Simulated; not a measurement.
# H₄NNbO₃: single points with varied inputs

Aim: run H₄NNbO₃ under a spread of inputs, and see what each costs and gives.

The runs use an electronic-structure code, Gaussian basis; the settings change from run to run.

## (1) The relaxed structure

The geometry comes from an earlier relaxation with PBE0-D4 in a triple-zeta def2 set; it is a stationary point, not always the lowest conformer. Nb takes a core potential in def2 sets; no spin-orbit term is included.

9 atoms, charge 0, spin multiplicity 1.

Atoms are counted from 1 here; the program's logs count them from 0.

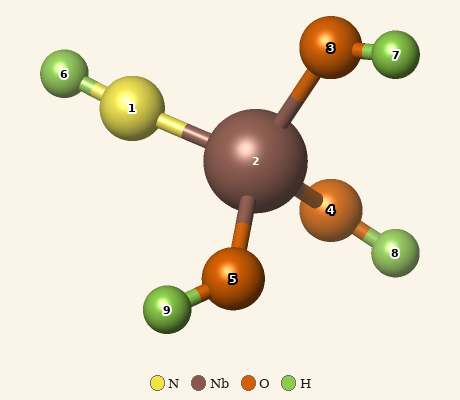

The structure; nitrogen yellow, niobium brown, oxygen orange, hydrogen green; atoms are numbered from 1 in the order of the file.

## (2) r2SCAN50/def2-SVP

This run has relativity set to none.

File in.yaml:

```yaml
crystal:
  periodic: [false, false, false]
  atoms:
    - {symbol: N, position_ang: [-0.180650, 1.384811, -1.120077]}
    - {symbol: Nb, position_ang: [0.021558, -0.006553, -0.086079]}
    - {symbol: O, position_ang: [1.839446, -0.588704, -0.264245]}
    - {symbol: O, position_ang: [-1.233649, -1.334603, -0.665540]}
    - {symbol: O, position_ang: [-0.326720, 0.452765, 1.727080]}
    - {symbol: H, position_ang: [-0.278826, 2.140380, -1.778903]}
    - {symbol: H, position_ang: [2.285306, -1.242415, 0.276756]}
    - {symbol: H, position_ang: [-1.457661, -2.147708, -0.210114]}
    - {symbol: H, position_ang: [-0.580304, 1.295627, 2.104122]}
basis:
  gaussian: {orbitals: def2-SVP}
hamiltonian: {xc: {name: r2SCAN50}, pseudopotentials: {relativity: none}}
output: {forces: true}
```

Launch:

```console
> dft run in.yaml --threads 4 --pin off --events-out ev --progress --plain --max-ram 10444MiB
```

The log of the run, cut to the lines that bear on the results:

```text
Functional definition: r2SCAN50
  name "r2SCAN50"
  cite "Bursch, Neugebauer, Ehlert & Grimme, J. Chem. Phys. 156, 134105 (2022) doi:10.1063/5.0086040"
  cite "Furness, Kaplan, Ning, Perdew & Sun, J. Phys. Chem. Lett. 11, 8208 (2020) doi:10.1021/acs.jpclett.0c02405"
  cite "Furness, Kaplan, Ning, Perdew & Sun, J. Phys. Chem. Lett. 11, 9248 (2020) doi:10.1021/acs.jpclett.0c03077"
  parent r2scan
[...]
1066 factors; integrals over basis functions are off by at most 7.7e-4 eV
[...]
mean field -9237.08679810 eV, -339.4566787080 hartree, gradient 6.9e-5 eV, S^2 0.000000; 0 other end points of the search recorded, 0 dependent functions left out
[...]
reference -9237.08681607 eV, -339.4566793682 hartree; 24, 24 occupied and 83, 83 virtual orbitals, 1066 factors
Total energy: -9237.08681607 eV, -339.4566793682 hartree
Atom 0 at    -0.180650     1.384811    -1.120077 Å, force     0.112870    -0.819610     0.651915 eV/Å
Atom 1 at     0.021558    -0.006553    -0.086079 Å, force    -0.083248     0.686200    -0.630867 eV/Å
Atom 2 at     1.839446    -0.588704    -0.264245 Å, force    -0.300421    -0.215812     0.367396 eV/Å
Atom 3 at    -1.233649    -1.334603    -0.665540 Å, force     0.263377    -0.076570     0.441905 eV/Å
Atom 4 at    -0.326720     0.452765     1.727080 Å, force    -0.018510     0.258316    -0.339194 eV/Å
Atom 5 at    -0.278826     2.140380    -1.778903 Å, force     0.012239    -0.090096     0.077595 eV/Å
Atom 6 at     2.285306    -1.242415     0.276756 Å, force    -0.128454     0.285157    -0.257655 eV/Å
Atom 7 at    -1.457661    -2.147708    -0.210114 Å, force     0.046627     0.325420    -0.235442 eV/Å
Atom 8 at    -0.580304     1.295627     2.104122 Å, force     0.095521    -0.353004    -0.075652 eV/Å
Dipole moment:    -0.024894    -0.149006     0.451590 e Å
```

It took 1.6 s on 4 threads of Intel Xeon 6975P-C, shared host.

Largest force 1.053 eV/Å, dipole 2.29 D.

## (3) r2SCAN50/x2c-TZVPPall

in.yaml: that of step 2 with these lines changed.

```diff
@@ -13,4 +13,4 @@
 basis:
-  gaussian: {orbitals: def2-SVP}
-hamiltonian: {xc: {name: r2SCAN50}, pseudopotentials: {relativity: none}}
+  gaussian: {orbitals: x2c-TZVPPall}
+hamiltonian: {xc: {name: r2SCAN50}}
 output: {forces: true}
```

Launched as before.

The log of the run, cut to the lines that bear on the results:

```text
Functional definition: r2SCAN50
  name "r2SCAN50"
  cite "Bursch, Neugebauer, Ehlert & Grimme, J. Chem. Phys. 156, 134105 (2022) doi:10.1063/5.0086040"
  cite "Furness, Kaplan, Ning, Perdew & Sun, J. Phys. Chem. Lett. 11, 8208 (2020) doi:10.1021/acs.jpclett.0c02405"
  cite "Furness, Kaplan, Ning, Perdew & Sun, J. Phys. Chem. Lett. 11, 9248 (2020) doi:10.1021/acs.jpclett.0c03077"
  parent r2scan
[...]
1650 factors; their error is unknown
[...]
mean field -111636.55032337 eV, -4102.5675544123 hartree, gradient 2.8e-5 eV, S^2 0.000000; 0 other end points of the search recorded, 0 dependent functions left out
[...]
reference -111636.55033959 eV, -4102.5675550084 hartree; 38, 38 occupied and 221, 221 virtual orbitals, 1650 factors
Total energy: -111636.55033959 eV, -4102.5675550084 hartree
Relativity: scalar
Atom 0 at    -0.180650     1.384811    -1.120077 Å, force     0.094373    -0.625347     0.432451 eV/Å
Atom 1 at     0.021558    -0.006553    -0.086079 Å, force    -0.102005     0.696104    -0.509098 eV/Å
Atom 2 at     1.839446    -0.588704    -0.264245 Å, force    -0.138623    -0.361713     0.463558 eV/Å
Atom 3 at    -1.233649    -1.334603    -0.665540 Å, force     0.165585    -0.284814     0.504181 eV/Å
Atom 4 at    -0.326720     0.452765     1.727080 Å, force    -0.090687     0.472445    -0.183041 eV/Å
Atom 5 at    -0.278826     2.140380    -1.778903 Å, force     0.044820    -0.348247     0.308822 eV/Å
Atom 6 at     2.285306    -1.242415     0.276756 Å, force    -0.330761     0.477056    -0.395511 eV/Å
Atom 7 at    -1.457661    -2.147708    -0.210114 Å, force     0.168851     0.595462    -0.331246 eV/Å
Atom 8 at    -0.580304     1.295627     2.104122 Å, force     0.188446    -0.620947    -0.290116 eV/Å
Dipole moment:    -0.021025    -0.151182     0.427209 e Å
```

Wall time 4.9 s (4 threads of Intel Xeon 6975P-C, shared host); peak memory 0.95 GiB.

Largest force 0.868 eV/Å, dipole 2.18 D.

## (4) rPW86-PBE/STO-3G

This run has charge -1, multiplicity 2, D3(BJ) with three-body dispersion, high accuracy.

in.yaml: that of step 3 with these lines changed.

```diff
@@ -13,4 +13,7 @@
 basis:
-  gaussian: {orbitals: x2c-TZVPPall}
-hamiltonian: {xc: {name: r2SCAN50}}
+  gaussian: {orbitals: STO-3G}
+total_charge: -1
+magnetization: {spin_polarized: true, initial_magnetization: 1}
+hamiltonian: {xc: {name: rPW86-PBE}, dispersion: d3bjatm}
+accuracy: high
 output: {forces: true}
```

Same command.

The log of the run, cut to the lines that bear on the results:

```text
Functional definition: rPW86-PBE
  name "rPW86-PBE"
  cite "Murray, Lee & Langreth, J. Chem. Theory Comput. 5, 2754 (2009) doi:10.1021/ct900365q"
  cite "Perdew, Burke & Ernzerhof, Phys. Rev. Lett. 77, 3865 (1996) doi:10.1103/PhysRevLett.77.3865"
  parent pbe
[...]
1115 factors; integrals over basis functions are off by at most 4.1e-9 eV
[...]
mean field -108794.22195382 eV, -3998.1139134306 hartree, gradient 5.5e-8 eV, S^2 0.751728; 7 other end points of the search recorded, 0 dependent functions left out
[...]
reference -108794.22196433 eV, -3998.1139138171 hartree; 39, 38 occupied and 12, 13 virtual orbitals, 1115 factors
Total energy: -108794.39683690 eV, -3998.1203402652 hartree
Atom 0 at    -0.180650     1.384811    -1.120077 Å, force    -0.131475     0.248704     0.752624 eV/Å
Atom 1 at     0.021558    -0.006553    -0.086079 Å, force     0.422069    -1.234829    -0.898038 eV/Å
Atom 2 at     1.839446    -0.588704    -0.264245 Å, force    -1.181614     2.343916    -3.345672 eV/Å
Atom 3 at    -1.233649    -1.334603    -0.665540 Å, force     0.808444     2.827981    -3.091606 eV/Å
Atom 4 at    -0.326720     0.452765     1.727080 Å, force     0.556375    -3.085031     1.296724 eV/Å
Atom 5 at    -0.278826     2.140380    -1.778903 Å, force    -0.310058     2.222758    -1.874940 eV/Å
Atom 6 at     2.285306    -1.242415     0.276756 Å, force     2.135245    -3.018108     3.168876 eV/Å
Atom 7 at    -1.457661    -2.147708    -0.210114 Å, force    -1.282037    -3.856781     2.747701 eV/Å
Atom 8 at    -0.580304     1.295627     2.104122 Å, force    -1.016949     3.551391     1.244331 eV/Å
Dipole moment:     0.024903    -0.314200     0.393515 e Å
```

It took 8.5 s on 4 threads of Intel Xeon 6975P-C, shared host; peak memory 0.66 GiB.

Largest force 4.906 eV/Å, ⟨S²⟩ 0.752.

## (5) PBE-QIDH/ANO-RCC-VTZP

This run has the search for lower states set to light.

in.yaml: that of step 4 with these lines changed.

```diff
@@ -13,7 +13,4 @@
 basis:
-  gaussian: {orbitals: STO-3G}
-total_charge: -1
-magnetization: {spin_polarized: true, initial_magnetization: 1}
-hamiltonian: {xc: {name: rPW86-PBE}, dispersion: d3bjatm}
-accuracy: high
-output: {forces: true}
+  gaussian: {orbitals: ANO-RCC-VTZP}
+hamiltonian: {xc: {name: PBE-QIDH}}
+scf: {lower_state_search: light}
```

Same command.

The log of the run, cut to the lines that bear on the results:

```text
Functional definition: PBE-QIDH
  name "PBE-QIDH"
  cite "Brémond, Sancho-García, Pérez-Jiménez & Adamo, J. Chem. Phys. 141, 031101 (2014) doi:10.1063/1.4890314"
  cite "Perdew, Burke & Ernzerhof, Phys. Rev. Lett. 77, 3865 (1996) doi:10.1103/PhysRevLett.77.3865"
[...]
1563 factors; integrals over basis functions are off by at most 9.3e-4 eV
[...]
mean field -111598.55297238 eV, -4101.1711775189 hartree, gradient 1.0e-5 eV, S^2 0.000000; 0 other end points of the search recorded, 0 dependent functions left out
18 core orbitals not correlated: weight in the atoms' cores, before any rotation towards them, 1.000 or more for the frozen orbitals, at most 0.000 for the correlated occupied ones
reference -111598.55299457 eV, -4101.1711783342 hartree; 20, 20 occupied and 206, 206 virtual orbitals, 1563 factors
second order -44.64197791 eV of doubles, -0.00000000 eV of singles
Total energy: -111613.43365387 eV, -4101.7180324772 hartree
Relativity: scalar
```

Run time: 10 s. Hardware: 4 threads of Intel Xeon 6975P-C, shared host; peak memory 0.89 GiB.

## (6) B3LYP5/def2-mTZVPP

This run has multiplicity 3.

in.yaml: that of step 5 with these lines changed.

```diff
@@ -13,4 +13,5 @@
 basis:
-  gaussian: {orbitals: ANO-RCC-VTZP}
-hamiltonian: {xc: {name: PBE-QIDH}}
-scf: {lower_state_search: light}
+  gaussian: {orbitals: def2-mTZVPP}
+magnetization: {spin_polarized: true, initial_magnetization: 2}
+hamiltonian: {xc: {name: B3LYP5}}
+output: {forces: true}
```

Launched as before.

The log of the run, cut to the lines that bear on the results:

```text
Functional definition: B3LYP5
  name "B3LYP5"
  cite "Stephens, Devlin, Chabalowski & Frisch, J. Phys. Chem. 98, 11623 (1994) doi:10.1021/j100096a001"
  cite "Becke, Phys. Rev. A 38, 3098 (1988) doi:10.1103/PhysRevA.38.3098"
  cite "Lee, Yang & Parr, Phys. Rev. B 37, 785 (1988) doi:10.1103/PhysRevB.37.785"
  cite "Vosko, Wilk & Nusair, Can. J. Phys. 58, 1200 (1980) doi:10.1139/p80-159"
[...]
1197 factors; their error is unknown
[...]
mean field -9245.93091013 eV, -339.7816938303 hartree, gradient 1.0e-6 eV, S^2 2.004773; 6 other end points of the search recorded, 0 dependent functions left out
[...]
reference -9245.93123956 eV, -339.7817059366 hartree; 25, 23 occupied and 124, 126 virtual orbitals, 1197 factors
Total energy: -9245.93123956 eV, -339.7817059366 hartree
Atom 0 at    -0.180650     1.384811    -1.120077 Å, force    -1.179918     7.596741    -5.079808 eV/Å
Atom 1 at     0.021558    -0.006553    -0.086079 Å, force     1.295566    -7.093663     3.307325 eV/Å
Atom 2 at     1.839446    -0.588704    -0.264245 Å, force     0.776903    -0.500806    -0.397171 eV/Å
Atom 3 at    -1.233649    -1.334603    -0.665540 Å, force    -0.348289    -0.773563    -0.549562 eV/Å
Atom 4 at    -0.326720     0.452765     1.727080 Å, force    -0.488009     0.876835     2.084763 eV/Å
Atom 5 at    -0.278826     2.140380    -1.778903 Å, force    -0.042356     0.242794    -0.134619 eV/Å
Atom 6 at     2.285306    -1.242415     0.276756 Å, force     0.381439    -0.095003     0.331177 eV/Å
Atom 7 at    -1.457661    -2.147708    -0.210114 Å, force    -0.365148    -0.274766     0.236640 eV/Å
Atom 8 at    -0.580304     1.295627     2.104122 Å, force    -0.030188     0.021432     0.201255 eV/Å
Dipole moment:    -0.047342     0.177427     0.023610 e Å
```

Run time: 8 s. Hardware: 4 threads of Intel Xeon 6975P-C, shared host; peak memory 0.67 GiB.

Largest force 9.215 eV/Å, dipole 0.89 D, ⟨S²⟩ 2.005.

[end of part 1 of 2]
